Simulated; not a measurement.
# The band structure of GaP

GaP, hexagonal, space group P6₃mc (No. 186), a = 3.799 Å and c = 6.265 Å. These bands were computed with LDA (a plane-wave cutoff of 420 eV and 9 × 9 × 4 k-points). Dots are the computed points. Zero is the top of the valence band.

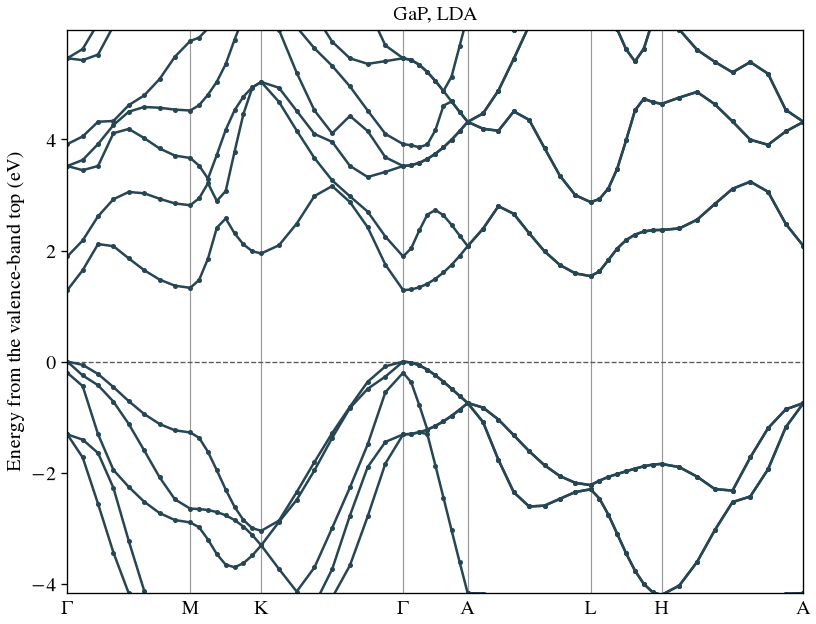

**Where on the path does the valence band peak?** At Γ.

**Where does the lowest empty state lie?** At Γ.

**Is the gap on this path direct, and how large is it?** Direct, 1.29 eV.

LDA as a rule gives too small a gap, so the measured one is probably larger.

Measured cost of the runs behind these results (LDA, GaP, 4 atoms, k-mesh 9×9×4, cutoff 420 eV), all on 2 threads of Arm Neoverse V2, shared host:

| run | dense mesh | wall time |
| --- | --- | --- |
| cell relaxation | – | 7.2 s |
| SCF, dense-mesh levels and bands, from a saved state | 18×18×10 | 24 s |
